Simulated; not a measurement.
# SnO (P4/nmm): scan of the energy under strain in Python

What does a strain cost in SnO (P4/nmm)? The task is a scan of the energy under strain, for SnO (P4/nmm).

Computed with the Python package of the program. Level of theory: DFT PBE, plane waves, PAW.

**What is known from experiment.**

The phase meant is tetragonal SnO (α-PbO type, P4/nmm). In ¹¹⁹Sn Mössbauer spectra of a reference powder, the major doublet has a quadrupole splitting of 1.38 ± 0.01 mm/s, stable from 20 to 300 K, and an isomer shift relative to BaSnO₃ that rises on cooling to 2.85 ± 0.01 mm/s at 20 K [1].

Resistivity of polycrystalline powder places the insulator–metal transition near 6 GPa, or near 5 GPa in the same paper's phase diagram [5]; earlier infrared and x-ray work quoted there gives about 5 GPa at room temperature, without structural change [5]. The superconducting onset is 1.3 K at 5.8 GPa and 1.7 K at 7.9 GPa, where zero resistivity is reached at 0.8 K [5]. By the criterion of a 10% resistivity drop, Tc peaks at 1.4 K at 9.3 GPa and falls to about 0.4 K at 16.2 GPa [5].

Tauc plots give an indirect gap of 0.68 eV from photoconductance of an ALD-grown transistor channel containing minority SnO₂, and a direct gap of 2.9 eV from absorption of an ALD film [6]. The exponent printed for the direct plot is that of an indirect gap, but the result lies near the usual direct gap of about 2.7 eV.

Unintentionally doped (001) MBE films have in-plane Seebeck coefficients at room temperature of 480 ± 45 and 523 ± 7 μV/K on YSZ(001), and 616 ± 26 μV/K for a textured film on Al₂O₃(0001), at Hall hole densities of 2.5, 3.8 and 4.8 × 10¹⁸ cm⁻³ respectively [2]. This rise with hole density is the reverse of simple single-band behaviour, so the films do not form a plain doping series.

A sputtered film annealed in air shows Raman peaks at 112.1 and 211 cm⁻¹, assigned to A1g and B1g respectively [4]; the positions are as usual, but the accepted labels are the reverse.

In mixed-valence films under copper oxide, the fitted Sn²⁺ 4d5/2 and 4d3/2 levels lie at 25.6 and 26.7 eV [4]. A calculation without spin-orbit coupling gives a single 4d level, to be compared with their weighted mean, about 0.4 eV deeper than 4d5/2.

Least secure are two XPS features of a mixed SnO₂/SnO powder: an O 1s component at 530.1 eV, which overlaps strongly with that of SnO₂, and a valence-band shoulder near 2.8 eV, attributed to Sn 5s-derived states of SnO by comparison with a summed spectrum [3].

Sources

[1] "Debye Temperature Evaluation for Secondary Battery Cathode of α-SnxFe1−xOOH Nanoparticles Derived from the 57Fe- and 119Sn-Mössbauer Spectra" (2024, doi:10.3390/ijms25052488)
[2] "Plasma-assisted molecular beam epitaxy of SnO(001) films: Metastability, hole transport properties, Seebeck coefficient, and effective hole mass" (2020, arXiv:2007.13448)
[3] "Structural and electronic phase evolution of Tin dioxide" (2016, arXiv:1606.08137)
[4] "Low Temperature Processed Complementary Metal Oxide Semiconductor (CMOS) Device by Oxidation Effect from Capping Layer" (2015, doi:10.1038/srep09617)
[5] "Superconductivity in SnO: a Nonmagnetic Analog to Fe-based Superconductors?" (2010, arXiv:1009.3787)
[6] "Defect density of states of tin oxide and copper oxide p-type thin-film transistors" (2024, arXiv:2412.09533)

This is context; the session makes no direct comparison.

**1. The system**

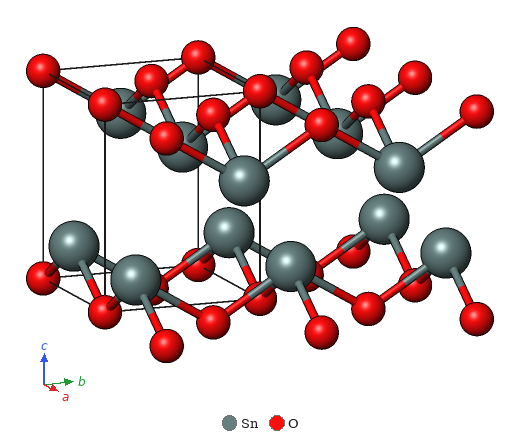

The starting structure, viewed slightly off an axis; tin teal, oxygen red. 2×2×1 cells are drawn. Atoms on cell faces are repeated.

No structure file is read: the coordinates are typed or built in the script.

**2. The code**

strain.py reads:

```python
# -*- coding: utf-8 -*-
import dft as az
import numpy as np

vectors0 = np.array([
    [3.7986, 0.0, 0.0],
    [0.0, 3.7986, 0.0],
    [0.0, 0.0, 4.8408],
])
sites = [
    ('Sn', (0.5, 0.0, 0.2369)),
    ('Sn', (0.0, 0.5, 0.7631)),
    ('O', (0.0, 0.0, 0.0)),
    ('O', (0.5, 0.5, 0.0)),
]


def make_crystal(cell):
    crystal = az.Crystal(lattice=az.Lattice.of(cell))
    for symbol, position in sites:
        crystal = crystal.atom(symbol, position)
    return crystal

values = np.linspace(-0.03, 0.03, 7)
energies = []
for d in values:
    strain = np.diag([d, d, (1 + d) ** -2 - 1])
    cell = vectors0 @ (np.eye(3) + strain)
    base = (
        make_crystal(cell).calculation()
        .functional('PBE')
        .occupations('fermi_dirac', width=0.02)
        .basis(520)
        .kpoints(6, 6, 4)
        .stress()
    )
    report = base.run().report
    energies.append(report['free_energy_ev'] / len(sites))
    s = report['stress_gpa']
    print(f'd = {d:+.4f}  stress xx yy zz xy (GPa, compression positive): {s[0][0]:8.3f} {s[1][1]:8.3f} {s[2][2]:8.3f} {s[0][1]:8.3f}')
energies = np.array(energies)

for value, e in zip(values, energies):
    print(f'strain {value:7.3f}   E - Emin = {1000 * (e - energies.min()):9.3f} meV/atom')
curvature = 2 * np.polyfit(values, energies, 3)[1]
volume = abs(np.linalg.det(vectors0)) / len(sites)
print(f'd2E/dd2 over the volume: {curvature / volume * 160.21766:.1f} GPa')
```

**3. What the engine is handed**

The engine receives this input (first run):

```yaml
crystal:
  lattice:
    - [3.6846419999999998, 0.0, 0.0]
    - [0.0, 3.6846419999999998, 0.0]
    - [0.0, 0.0, 5.144861303007759]
  atoms:
    - { symbol: Sn, position: [0.5, 0.0, 0.2369] }
    - { symbol: Sn, position: [0.0, 0.5, 0.7631] }
    - { symbol: O, position: [0.0, 0.0, 0.0] }
    - { symbol: O, position: [0.5, 0.5, 0.0] }
basis:
  ecutwfc: 520.0
kpoints:
  mp_grid:
    grid: [6, 6, 4]
hamiltonian:
  xc: pbe
scf:
  occupations:
    method: fermi_dirac
    width: 0.02
output:
  stress: true
```

**4. The run**

Run with:

```bash
$ python strain.py
```

What it wrote:

```text
d = -0.0300  stress xx yy zz xy (GPa, compression positive):    8.806    8.806    0.295    0.000
d = -0.0200  stress xx yy zz xy (GPa, compression positive):    7.493    7.493    1.732    0.000
d = -0.0100  stress xx yy zz xy (GPa, compression positive):    6.237    6.237    2.976    0.000
d = +0.0000  stress xx yy zz xy (GPa, compression positive):    5.129    5.129    4.014    0.000
d = +0.0100  stress xx yy zz xy (GPa, compression positive):    3.983    3.983    4.877    0.000
d = +0.0200  stress xx yy zz xy (GPa, compression positive):    2.839    2.839    5.604    0.000
d = +0.0300  stress xx yy zz xy (GPa, compression positive):    1.754    1.754    6.192    0.000
strain  -0.030   E - Emin =    30.814 meV/atom
strain  -0.020   E - Emin =    14.902 meV/atom
strain  -0.010   E - Emin =     4.958 meV/atom
strain   0.000   E - Emin =     0.236 meV/atom
strain   0.010   E - Emin =     0.000 meV/atom
strain   0.020   E - Emin =     3.959 meV/atom
strain   0.030   E - Emin =    11.650 meV/atom
d2E/dd2 over the volume: 429.3 GPa
```

Wall time 26 s (1 thread of Arm Neoverse V2, shared host); peak memory 0.42 GiB.

**5. What changed from run to run**

The engine's inputs for some of the other runs:

Run 2, against run 1:

```diff
@@ -3,3 +3,3 @@
-    - [3.6846419999999998, 0.0, 0.0]
-    - [0.0, 3.6846419999999998, 0.0]
-    - [0.0, 0.0, 5.144861303007759]
+    - [3.722628, 0.0, 0.0]
+    - [0.0, 3.722628, 0.0]
+    - [0.0, 0.0, 5.040399833402749]
```

Run 4, against run 1:

```diff
@@ -3,3 +3,3 @@
-    - [3.6846419999999998, 0.0, 0.0]
-    - [0.0, 3.6846419999999998, 0.0]
-    - [0.0, 0.0, 5.144861303007759]
+    - [3.7986, 0.0, 0.0]
+    - [0.0, 3.7986, 0.0]
+    - [0.0, 0.0, 4.8408]
```

Run 6, against run 1:

```diff
@@ -3,3 +3,3 @@
-    - [3.6846419999999998, 0.0, 0.0]
-    - [0.0, 3.6846419999999998, 0.0]
-    - [0.0, 0.0, 5.144861303007759]
+    - [3.874572, 0.0, 0.0]
+    - [0.0, 3.874572, 0.0]
+    - [0.0, 0.0, 4.652825836216839]
```

**6. The engine's runs**

From the records of these 7 runs:

| run | strain | energy from run 5 (meV/atom) | pressure (GPa) | SCF cycles | CPU time (s) |
| --- | --- | --- | --- | --- | --- |
| 1 | -0.030 | 30.81 | 5.97 | 7 | 3.6 |
| 2 | -0.020 | 14.90 | 5.57 | 7 | 3.6 |
| 3 | -0.010 | 4.96 | 5.15 | 7 | 3.8 |
| 4 | 0.000 | 0.24 | 4.76 | 7 | 3.4 |
| 5 | 0.010 | 0.00 | 4.28 | 7 | 3.3 |
| 6 | 0.020 | 3.96 | 3.76 | 7 | 3.7 |
| 7 | 0.030 | 11.65 | 3.23 | 6 | 3.4 |

Energies are free energies F = E - TS of the smeared occupations. 

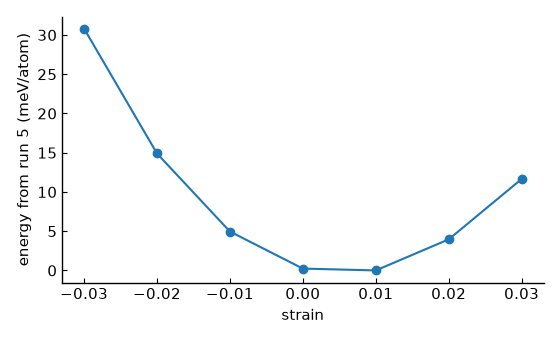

Energy against strain; lines join the points.

**7. Results**

```
                  quantity           value
curvature under the strain       429.3 GPa
             runs compared               7
           range of energy  30.81 meV/atom
      lowest point, strain           0.010
```

In words: Against the unstrained cell the energy per atom changes by +30.58 meV at one end of the scan and +11.41 meV at the other, and its second derivative over the volume is 429.3 GPa. Reading the output:
- The curvature belongs to this strain pattern and to the cell's stress; it equals a single elastic constant only for simple patterns.
- The ions keep their fractional positions (clamped ions).
